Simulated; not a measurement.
# Cu: other elements on the same sites, part 2 of 3

The structure type of Cu is kept and its elements are changed: Cu → K; Cu → Na. Wanted are volume, gap and formation energy of each.

DFT r2SCAN, scalar-relativistic, plane waves, PAW. Earlier steps stand in the parts before.

## 5. Full relaxation (K)

Input file input.yaml:

```yaml
crystal:
  lattice:
    - [-2.7135872669, 2.7135872669, 2.5664792162]
    - [2.7135872669, -2.7135872669, 2.5664792162]
    - [2.7135872669, 2.7135872669, -2.5664792162]
  atoms:
    - { symbol: K, position: [0.0, 0.0, 0.0] }
basis:
  ecutwfc: 500
kpoints:
  mp_grid: { grid: [12, 12, 12] }
hamiltonian:
  xc: r2scan
scf:
  occupations: { method: gaussian, width: 0.1 }
output:
  forces: true
  stress: true
  eigenvalues: true
relax:
  adjacent_minimum: "off"
  f_tol: 0.01
  max_steps: 60
  cell: { stress_tol: 0.1 }
```

Run with:

```console
$ dft run input.yaml --threads 1 --pin off --max-ram 2560MiB --backend cpu --events-out ev --progress --plain --runs-dir out
```

Output, cut to the lines that bear on the results:

```text
Warning: RAYON_NUM_THREADS=1 ignored (pool sized by the plan → 1); use --threads N
[...]
Pseudopotentials: kind: paw
Pseudopotential: K, paw, valence charge 9, recommended cutoff 500 eV (meta_gga), K.paw
Functional definition: r2SCAN
[...]
Crystal: 1 atoms, lattice volume = 75.594 Å³
Basis set: ecut = 500 eV, 1921 PW (Γ), exchange–correlation on 144×144×144 points (64 copies of the dense FFT grid, shifted against one another)
[...]
--- Relaxed structure (1 steps of the walk, 1 accepted, 1 SCFs on fresh bases) ---
  F+E_penalty+E_count = -1542.47961755 eV   max|allowed force component| = 0.000e0 eV/Å   (the final SCF, on the basis selected at the relaxed cell)
  cell:  # Å, volume = 75.5937 Å³
    - [-2.7135872669, 2.7135872669, 2.5664792162]
    - [2.7135872669, -2.7135872669, 2.5664792162]
    - [2.7135872669, 2.7135872669, -2.5664792162]
  atoms:
    - { symbol: K, position: [0.0, 0.0, 0.0] }
```

Run time: 28 s. Hardware: 1 thread of Arm Neoverse V2, shared host; peak memory 0.64 GiB.

Step by step:

```
step  E - E(step 1) (eV/cell)  largest force component (eV/Å)  pressure (GPa)  volume (Å³)
   1                   0.0000                          0.0000            0.04        75.59
   2                   0.0000                          0.0000            0.04        75.59
```

Step 1 is the start. Step 2 repeats the geometry before it on a plane-wave basis chosen anew for that cell, so its energy need not be comparable with the rows above.

Lengths and angles in the start's conventional setting:

|  | before | after | change |
| --- | --- | --- | --- |
| a (Å) | 5.427 | 5.427 | 0.0 % |
| b (Å) | 5.427 | 5.427 | 0.0 % |
| c (Å) | 5.133 | 5.133 | 0.0 % |
| volume (Å³/atom) | 75.59 | 75.59 | 0.0 % |
| shortest distance (Å) | 4.617 | 4.617 | 0.0 % |
| space group (0.01 Å) | I4/mmm | I4/mmm | same |

Forces and stress were held to the start's 16 operations: a distortion of lower symmetry was not tested.

## 6. The substitution Cu → Na

The start of Na: fractional positions of relaxed Cu, cell scaled by 1.170, a guess from tabulated radii.

## 7. Probe: one point at the start (Na)

Input file input.yaml:

```yaml
crystal:
  lattice:
    - [-1.6934909422, 1.6934909422, 1.6018064153]
    - [1.6934909422, -1.6934909422, 1.6018064153]
    - [1.6934909422, 1.6934909422, -1.6018064153]
  atoms:
    - { symbol: Na, position: [0.0, 0.0, 0.0] }
basis:
  ecutwfc: 500
kpoints:
  mp_grid: { grid: [8, 8, 8] }
hamiltonian:
  xc: r2scan
scf:
  occupations: { method: gaussian, width: 0.1 }
output:
  forces: true
  stress: true
  eigenvalues: true
```

Run with:

```console
$ dft run input.yaml --threads 1 --pin off --max-ram 2560MiB --backend cpu --events-out ev --progress --plain --runs-dir out
```

Output, cut to the lines that bear on the results:

```text
Warning: RAYON_NUM_THREADS=1 ignored (pool sized by the plan → 1); use --threads N
[...]
Pseudopotentials: kind: paw
Pseudopotential: Na, paw, valence charge 9, recommended cutoff 500 eV (meta_gga), Na.paw
Functional definition: r2SCAN
[...]
Crystal: 1 atoms, lattice volume = 18.375 Å³
Basis set: ecut = 500 eV, 473 PW (Γ), exchange–correlation on 96×96×96 points (64 copies of the dense FFT grid, shifted against one another)
[...]
Fermi energy:    6.340163 eV
[...]
--- Forces (eV/Å), atoms counted from 1 ---
  atom   1  Na    -0.00000000     0.00000000    -0.00000000
[...]
--- Stress (GPa, compression-positive) ---
       20.811413       0.000000       0.000000
        0.000000      20.811413      -0.000000
        0.000000       0.000000      20.591705
  P = ⅓ Tr σ = 20.7382 GPa (207.382 kbar)
--- Band table (eV; the first three rows and the last of 59) ---
  k-point 0: bands = ["-49.3582", "-19.6260", "-19.6242", "-19.6242", "0.8831", "23.4186", "24.8752", "24.8752", "25.3237"]
[...]
```

Run time: 1.6 s. Hardware: 1 thread of Arm Neoverse V2, shared host; peak memory 0.3 GiB.

Read-out: pressure 20.7 GPa, largest force 0.00 eV/Å, gap on this mesh none (metal). Stress or forces are large, so a loose relaxation on a coarse mesh comes first.

## 8. Coarse relaxation (Na)

Edit input.yaml of step 7 so:

```diff
@@ -19 +19,6 @@
   eigenvalues: true
+relax:
+  adjacent_minimum: "off"
+  f_tol: 0.05
+  max_steps: 60
+  cell: { stress_tol: 0.5 }
```

Run with:

```console
$ dft run input.yaml --threads 1 --pin off --max-ram 2560MiB --backend cpu --events-out ev --progress --plain --runs-dir out
```

Output:

```text
Warning: RAYON_NUM_THREADS=1 ignored (pool sized by the plan → 1); use --threads N
Engine: dft, aarch64-unknown-linux-gnu
Pseudopotentials: kind: paw
Pseudopotential: Na, paw, valence charge 9, recommended cutoff 500 eV (meta_gga), Na.paw
Functional definition: r2SCAN
  parameter k0 = 0.174
  parameter k1 = 0.065
  parameter a1 = 4.9479
  exchange = r2scan_x(k0 = k0, k1 = k1, a1 = a1)
  correlation = r2scan_c
Crystal: 1 atoms, lattice volume = 18.375 Å³
Basis set: ecut = 500 eV, 473 PW (Γ), exchange–correlation on 96×96×96 points (64 copies of the dense FFT grid, shifted against one another)
Bands: 9, of which v1, the nominal top of the filled ones, is band 5 counted from 1 (4 counted from 0)
Symmetry: 16 space group operations
Space group: I4/mmm (ITA 139), of the structure as read, at distance tolerance 2.6e-5 Å
k-points: 59 of 512
Non-local potential: Na, projectors of the file, l = 0: 3, l = 1: 2, l = 2: 1
PAW form: soft (Blöchl's): semilocal exchange-correlation on the pseudo side does not see the compensation charge
PAW frozen core: Na, regenerated for the run's functional (the file was generated under x = pbe(κ = 0.804, μ = 0.2195149727645171), c = pbe(β = 0.06672455060314922))
PAW one-centre angular grid: Na, 302 points (default); XC on 339 of its mesh's 2595 points in the sphere
Initial density: superposition of atomic densities (neutral atoms: chi_scale 0, normalization atom), corrected by the library's trained network
Initial wavefunctions: pseudopotential atomic-orbital guess
Functional: x = r2scan, c = r2scan; τ floored in thin density (d = 2e-4 eV/Å³)
SCF iter   1: F=—  HF=-1487.902861 eV  |F-HF|=—  |Δ(HF+E_count)|=         —  Δρ=9.64e-3  dr2=7.31e-3  dr2_τ=5.82e-4  ethr=1.77e-3  ⟨swp⟩=5.0  Hψ=3597  notcnv=0
preconditioner: auto → none  [insulator: Δε(μ)=0.278 eV  Ē_g=12.792 eV  σ=0.100 eV  W_gap=0.54  n_scr=0 (ndim 8)  ℏωp=8.7 eV  f_vac=0.000  D(μ)=0.83/eV (n_scr^D=12)  ε∞_Penn≈1.5]
SCF iter   2: F=—  HF=-1487.901575 eV  |F-HF|=—  |Δ(HF+E_count)|=   1.29e-3  Δρ=1.99e-3  dr2=2.87e-4  dr2_τ=1.74e-4  ethr=8.13e-5  ⟨swp⟩=2.0  Hψ=1480  notcnv=0  defer=25
SCF iter   3: F=—  HF=-1487.901692 eV  |F-HF|=—  |Δ(HF+E_count)|=   1.16e-4  Δρ=4.78e-4  dr2=9.39e-6  dr2_τ=4.92e-6  ethr=3.19e-6  ⟨swp⟩=2.0  Hψ=774  notcnv=0  defer=25
SCF iter   4: F=—  HF=-1487.901714 eV  |F-HF|=—  |Δ(HF+E_count)|=   2.27e-5  Δρ=6.49e-5  dr2=3.59e-7  dr2_τ=1.44e-8  ethr=1.04e-7  ⟨swp⟩=2.0  Hψ=774  notcnv=0  defer=25
iter 5 did not close the SCF: its close was put off for the readings that it lacked (scf_convergence_deferred on its scf_iter line)
SCF iter   5: F=-1487.901714 eV  HF=-1487.901714 eV  |F-HF|=1.78e-9  |Δ(HF+E_count)|=   1.91e-7  Δρ=4.76e-6  dr2=6.63e-10  dr2_τ=5.25e-10  ethr=3.99e-9  ⟨swp⟩=2.0  Hψ=774  notcnv=0  defer=25
SCF iter   6: F=-1487.901714 eV  HF=-1487.901714 eV  |F-HF|=3.82e-11  |Δ(HF+E_count)|=   1.87e-9  Δρ=8.78e-7  dr2=6.70e-11  dr2_τ=9.34e-12  ethr=7.37e-12  ⟨swp⟩=2.7  Hψ=1866  notcnv=0
SCF 1 converged in 6 iterations: F = -1487.901714 eV  dr2 = 6.70e-11
relax step   1: F+E_penalty+E_count = -1487.90171404 eV  Δ(F+E_penalty+E_count) = +0.000e0 eV  max|allowed force component| = 0.000e0 eV/Å  Δτ_max = 0.0000 Å  P = +20.738 GPa  Ω = 18.375 Å³  (6 SCF iters, dr2 threshold 1.00e-7 eV, accepted)
Crystal: 1 atoms, lattice volume = 21.186 Å³
Basis set: ecut = 500 eV, 539 PW (Γ), exchange–correlation on 96×96×96 points (64 copies of the dense FFT grid, shifted against one another)
Initial density: handed on by an earlier stage of this run
Initial wavefunctions: those handed on with the density
iter 1 solved again at ethr=1.97e-5 eV; its pass at ethr=3.10e-3 eV (dr2=1.77e-3 eV) is discarded
SCF iter   1: F=—  HF=-1488.104824 eV  |F-HF|=—  |Δ(HF+E_count)|=         —  Δρ=2.72e-3  dr2=1.79e-3  dr2_τ=3.87e-2  ethr=1.97e-5  ⟨swp⟩=1.0  Hψ=4724  notcnv=0
preconditioner: auto → none  [insulator: Δε(μ)=0.257 eV  Ē_g=11.711 eV  σ=0.100 eV  W_gap=0.56  n_scr=0 (ndim 8)  ℏωp=8.1 eV  f_vac=0.000  D(μ)=0.83/eV (n_scr^D=12)  ε∞_Penn≈1.5]
SCF iter   2: F=—  HF=-1488.188356 eV  |F-HF|=—  |Δ(HF+E_count)|=   8.35e-2  Δρ=1.92e-3  dr2=3.66e-4  dr2_τ=2.55e-5  ethr=1.97e-5  ⟨swp⟩=2.0  Hψ=1062  notcnv=0
SCF iter   3: F=—  HF=-1488.188407 eV  |F-HF|=—  |Δ(HF+E_count)|=   5.15e-5  Δρ=7.99e-4  dr2=8.35e-5  dr2_τ=1.50e-5  ethr=4.07e-6  ⟨swp⟩=2.0  Hψ=784  notcnv=0
SCF iter   4: F=—  HF=-1488.188478 eV  |F-HF|=—  |Δ(HF+E_count)|=   7.10e-5  Δρ=1.63e-4  dr2=2.09e-6  dr2_τ=9.83e-8  ethr=9.28e-7  ⟨swp⟩=3.0  Hψ=791  notcnv=0
SCF iter   5: F=-1488.188477 eV  HF=-1488.188477 eV  |F-HF|=4.69e-8  |Δ(HF+E_count)|=   6.41e-7  Δρ=2.40e-5  dr2=4.86e-8  dr2_τ=3.92e-9  ethr=1.11e-9  ⟨swp⟩=3.7  Hψ=2763  notcnv=0
SCF 2 converged in 5 iterations: F = -1488.188477 eV  dr2 = 4.86e-8
relax step   2: F+E_penalty+E_count = -1488.18847733 eV  Δ(F+E_penalty+E_count) = -2.868e-1 eV  max|allowed force component| = 0.000e0 eV/Å  Δτ_max = 0.0000 Å  P = +12.726 GPa  Ω = 21.186 Å³  energy of the carried Pulay correction = -4.636e-4 eV  (5 SCF iters, dr2 threshold 1.00e-7 eV, accepted)
Crystal: 1 atoms, lattice volume = 24.270 Å³
Basis set: ecut = 500 eV, 619 PW (Γ), exchange–correlation on 96×96×96 points (64 copies of the dense FFT grid, shifted against one another)
iter 1 solved again at ethr=1.32e-5 eV; its pass at ethr=3.10e-3 eV (dr2=1.19e-3 eV) is discarded
SCF iter   1: F=—  HF=-1488.300880 eV  |F-HF|=—  |Δ(HF+E_count)|=         —  Δρ=2.15e-3  dr2=1.21e-3  dr2_τ=3.45e-2  ethr=1.32e-5  ⟨swp⟩=1.3  Hψ=4833  notcnv=0
preconditioner: auto → none  [insulator: Δε(μ)=0.239 eV  Ē_g=10.865 eV  σ=0.100 eV  W_gap=0.55  n_scr=0 (ndim 8)  ℏωp=7.5 eV  f_vac=0.000  D(μ)=0.84/eV (n_scr^D=12)  ε∞_Penn≈1.5]
SCF iter   2: F=—  HF=-1488.378857 eV  |F-HF|=—  |Δ(HF+E_count)|=   7.80e-2  Δρ=1.60e-3  dr2=2.84e-4  dr2_τ=1.83e-5  ethr=1.32e-5  ⟨swp⟩=2.0  Hψ=1062  notcnv=0
SCF iter   3: F=—  HF=-1488.378859 eV  |F-HF|=—  |Δ(HF+E_count)|=   1.84e-6  Δρ=7.40e-4  dr2=7.60e-5  dr2_τ=1.27e-5  ethr=3.15e-6  ⟨swp⟩=2.0  Hψ=786  notcnv=0
SCF iter   4: F=—  HF=-1488.378917 eV  |F-HF|=—  |Δ(HF+E_count)|=   5.82e-5  Δρ=1.92e-4  dr2=3.52e-6  dr2_τ=1.45e-7  ethr=8.45e-7  ⟨swp⟩=2.0  Hψ=767  notcnv=0
SCF iter   5: F=—  HF=-1488.378916 eV  |F-HF|=—  |Δ(HF+E_count)|=   1.43e-6  Δρ=4.64e-5  dr2=2.17e-7  dr2_τ=1.35e-8  ethr=3.91e-8  ⟨swp⟩=2.1  Hψ=764  notcnv=0
SCF iter   6: F=-1488.378916 eV  HF=-1488.378916 eV  |F-HF|=6.91e-9  |Δ(HF+E_count)|=   8.87e-8  Δρ=8.53e-6  dr2=7.81e-9  dr2_τ=7.89e-10  ethr=1.11e-9  ⟨swp⟩=5.1  Hψ=2499  notcnv=0
SCF 3 converged in 6 iterations: F = -1488.378916 eV  dr2 = 7.81e-9
relax step   3: F+E_penalty+E_count = -1488.37891554 eV  Δ(F+E_penalty+E_count) = -1.904e-1 eV  max|allowed force component| = 0.000e0 eV/Å  Δτ_max = 0.0000 Å  P = +7.556 GPa  Ω = 24.270 Å³  energy of the carried Pulay correction = -9.027e-4 eV  (6 SCF iters, dr2 threshold 1.00e-7 eV, accepted)
[... 11 lines left out ...]
relax step   4: F+E_penalty+E_count = -1488.49879614 eV  Δ(F+E_penalty+E_count) = -1.199e-1 eV  max|allowed force component| = 0.000e0 eV/Å  Δτ_max = 0.0000 Å  P = +4.171 GPa  Ω = 27.636 Å³  energy of the carried Pulay correction = -1.316e-3 eV  (6 SCF iters, dr2 threshold 1.00e-7 eV, accepted)
[... 12 lines left out ...]
relax step   5: F+E_penalty+E_count = -1488.56549975 eV  Δ(F+E_penalty+E_count) = -6.670e-2 eV  max|allowed force component| = 0.000e0 eV/Å  Δτ_max = 0.0000 Å  P = +1.772 GPa  Ω = 31.346 Å³  energy of the carried Pulay correction = -1.709e-3 eV  (7 SCF iters, dr2 threshold 1.00e-7 eV, accepted)
[... 14 lines left out ...]
relax step   6: F+E_penalty+E_count = -1488.58426383 eV  Δ(F+E_penalty+E_count) = -1.876e-2 eV  max|allowed force component| = 0.000e0 eV/Å  Δτ_max = 0.0000 Å  P = -0.138 GPa  Ω = 35.195 Å³  energy of the carried Pulay correction = -2.062e-3 eV  (9 SCF iters, dr2 threshold 1.00e-7 eV, accepted)
[... 11 lines left out ...]
relax step   7: F+E_penalty+E_count = -1488.60154706 eV  Δ(F+E_penalty+E_count) = -1.728e-2 eV  max|allowed force component| = 0.000e0 eV/Å  Δτ_max = 0.0000 Å  P = +0.618 GPa  Ω = 35.195 Å³  stress off target by 6.50e-1 GPa  SCF on the basis re-selected at this cell (its energy is not comparable with the rows above)  (6 SCF iters)
[... 15 lines left out ...]
relax step   8: F+E_penalty+E_count = -1488.60531528 eV  Δ(F+E_penalty+E_count) = -3.768e-3 eV  max|allowed force component| = 0.000e0 eV/Å  Δτ_max = 0.0000 Å  P = +0.258 GPa  Ω = 36.607 Å³  energy of the carried Pulay correction = -8.978e-5 eV  (9 SCF iters, dr2 threshold 1.00e-7 eV, accepted)
iter 1 solved again at ethr=6.11e-8 eV; its pass at ethr=3.10e-3 eV (dr2=5.50e-6 eV) is discarded
SCF iter   1: F=—  HF=-1488.605341 eV  |F-HF|=—  |Δ(HF+E_count)|=         —  Δρ=1.86e-4  dr2=3.48e-7  dr2_τ=2.82e-7  ethr=6.11e-8  ⟨swp⟩=3.4  Hψ=4929  notcnv=0
preconditioner: auto → none  [insulator: Δε(μ)=0.192 eV  Ē_g=8.609 eV  σ=0.100 eV  W_gap=0.55  n_scr=12 (ndim 8)  ℏωp=6.1 eV  f_vac=0.000  D(μ)=0.85/eV (n_scr^D=0)  ε∞_Penn≈1.5]
SCF iter   2: F=—  HF=-1488.605415 eV  |F-HF|=—  |Δ(HF+E_count)|=   7.39e-5  Δρ=9.24e-5  dr2=6.80e-8  dr2_τ=1.91e-6  ethr=3.86e-9  ⟨swp⟩=2.0  Hψ=800  notcnv=0
SCF iter   3: F=—  HF=-1488.605411 eV  |F-HF|=—  |Δ(HF+E_count)|=   4.74e-6  Δρ=3.10e-5  dr2=7.89e-9  dr2_τ=2.14e-7  ethr=7.56e-10  ⟨swp⟩=2.0  Hψ=800  notcnv=0
SCF iter   4: F=—  HF=-1488.605410 eV  |F-HF|=—  |Δ(HF+E_count)|=   9.46e-7  Δρ=2.09e-6  dr2=1.16e-9  dr2_τ=3.79e-10  ethr=8.77e-11  ⟨swp⟩=2.5  Hψ=829  notcnv=0
SCF iter   5: F=-1488.605410 eV  HF=-1488.605410 eV  |F-HF|=3.51e-10  |Δ(HF+E_count)|=   9.09e-9  Δρ=5.02e-7  dr2=8.27e-11  dr2_τ=9.71e-12  ethr=1.11e-11  ⟨swp⟩=5.2  Hψ=2504  notcnv=0
SCF 9 converged in 5 iterations: F = -1488.605410 eV  dr2 = 8.27e-11
relax step   9: F+E_penalty+E_count = -1488.60540957 eV  Δ(F+E_penalty+E_count) = -9.429e-5 eV  max|allowed force component| = 0.000e0 eV/Å  Δτ_max = 0.0000 Å  P = +0.258 GPa  Ω = 36.607 Å³  stress off target by 2.89e-1 GPa  SCF on the basis re-selected at this cell (its energy is not comparable with the rows above)  (5 SCF iters)
basis re-selected at this cell: Δ(F+E_penalty+E_count) = -9.429e-5 eV, ΔP = +0.001 GPa vs the last step (what re-selecting the basis moved, of the pressure what is left beyond the Pulay correction that the steps carried, after the strain that the cell walked since its last selection, with what the two solves' SCF thresholds leave and, on support functions, any second-order correction that the steps lacked; it is no measure of the basis error at this ecutwfc). This SCF's stress stands 2.89e-1 GPa from its target on what of the cell is left free (relax.cell.stress_tol is 5.00e-1 GPa) and its largest allowed force component is 0.00e0 eV/Å (relax.f_tol is 5.00e-2 eV/Å): within both
SCF converged after 5 iterations
Free energy (F): -1488.605410 eV
Harris-Foulkes:  -1488.605410 eV  (|F-HF|=3.51e-10)
Internal energy: -1488.601175 eV  (E = F + TS)
E sigma→0 (E₀):  -1488.603292 eV
Entropy (-TS):   -0.004235 eV (-4.235 meV/atom)
Fermi energy:    1.845715 eV
--- Per-component energies (eV) ---
  E_band       = -251.556767
  E_kinetic    = 120.183889
  E_local      = -1442.048430  (includes V_loc(G=0)·N_el)
  E_nonlocal   = 115.917515
  E_hartree    = 528.150525
  E_xc         = -35.767273
  E_vxc        = -53.814770  (∫ρ·V_xc dr)
  E_paw        = -267.748200  (= ΣΔE_a)
  E_vpaw       = -52.933816  (= ΣTr[D̂ρ^β])
  E_aug_tail   = -0.000001  (compensation charges beyond the density's cutoff)
  E_vtau       = 4.837508  (kinetic-family band-sum trace: ∫τ·v_τ [+ j·A + Jᵃ·Aᵃ] dr)
  E_ewald      = -507.262933
  E_core_change = -0.026267  (= ΣΔE_core)
  E_smearing   = -0.004235  (= −TS)
  E_closure    = -0.000000  (closes the sum)
  Σ components = -1488.605410   (vs F -1488.605410, Δ=0.00e0)
--- Forces (eV/Å), atoms counted from 1 ---
  atom   1  Na     0.00000000    -0.00000000    -0.00000000
  max |Σ_I F_I| component: 2.47e-32 eV/Å
--- Stress (GPa, compression-positive) ---
        0.289254      -0.000000      -0.000000
       -0.000000       0.289254      -0.000000
       -0.000000      -0.000000       0.196574
  P = ⅓ Tr σ = 0.2584 GPa (2.584 kbar)
--- Band table (eV; the first three rows and the last of 59) ---
  k-point 0: bands = ["-53.6936", "-24.0874", "-24.0861", "-24.0861", "-1.7121", "13.7658", "14.9632", "14.9632", "15.1093"]
  k-point 1: bands = ["-53.6933", "-24.0918", "-24.0890", "-24.0859", "-1.4291", "11.1736", "13.7375", "14.3176", "14.5027"]
  k-point 2: bands = ["-53.6926", "-24.1054", "-24.0930", "-24.0855", "-0.5889", "7.9349", "12.4308", "13.4382", "13.5761"]
  k-point 58: bands = ["-53.6899", "-24.1150", "-24.1150", "-24.1111", "6.2826", "6.7319", "6.7319", "6.8562", "8.1009"]
--- Relaxed structure (7 steps of the walk, 7 accepted, 2 SCFs on fresh bases) ---
  F+E_penalty+E_count = -1488.60540957 eV   max|allowed force component| = 0.000e0 eV/Å   (the final SCF, on the basis selected at the relaxed cell)
  cell:  # Å, volume = 36.6067 Å³
    - [-2.1407871789059674, 2.1407871789059674, 1.9968856948639633]
    - [2.1407871789059674, -2.1407871789059674, 1.9968856948639633]
    - [2.1407871789059674, 2.1407871789059674, -1.9968856948639633]
  atoms:
    - { symbol: Na, position: [0.0, 0.0, 0.0] }
```

Run time: 19 s. Hardware: 1 thread of Arm Neoverse V2, shared host; peak memory 0.36 GiB.

The steps of the relaxation:

```csv
step,energy from step 1 (eV/cell),largest force component (eV/Å),pressure (GPa),volume (Å³)
1,0.0000,0.0000,20.74,18.38
2,-0.2868,0.0000,12.73,21.19
3,-0.4772,0.0000,7.56,24.27
4,-0.5971,0.0000,4.17,27.64
5,-0.6638,0.0000,1.77,31.35
6,-0.6825,0.0000,-0.14,35.19
7,-0.6998,0.0000,0.62,35.19
8,-0.7036,0.0000,0.26,36.61
9,-0.7037,0.0000,0.26,36.61
```

Step 1 is the start. Steps 7, 9 each repeat the geometry before them on a plane-wave basis chosen anew, so the energy can jump there without any move.

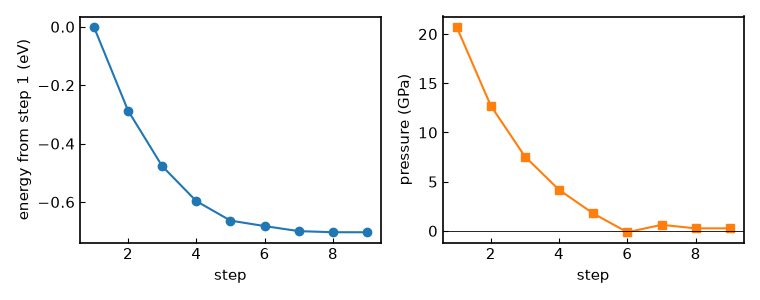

Energy and pressure along the relaxation.

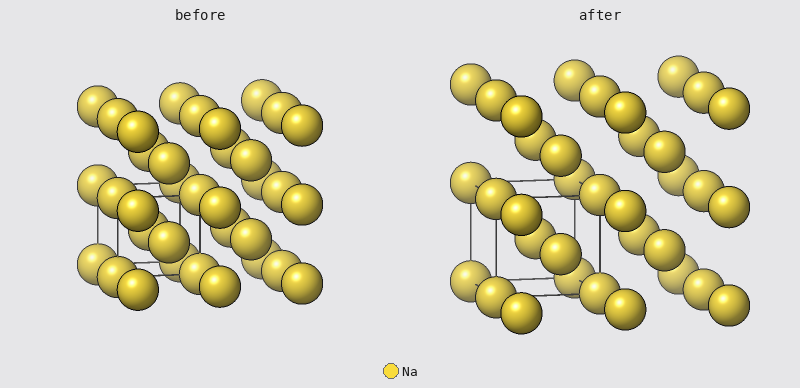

Before and after, at one scale.

Lengths and angles in the start's conventional setting:

|  | before | after | change |
| --- | --- | --- | --- |
| a (Å) | 3.387 | 4.282 | +26.4 % |
| b (Å) | 3.387 | 4.282 | +26.4 % |
| c (Å) | 3.204 | 3.994 | +24.7 % |
| volume (Å³/atom) | 18.38 | 36.61 | +99.2 % |
| shortest distance (Å) | 2.881 | 3.627 | +25.9 % |
| space group (0.01 Å) | I4/mmm | I4/mmm | same |

Forces and stress were held to the start's 16 operations: a distortion of lower symmetry was not tested.

[end of part 2 of 3]
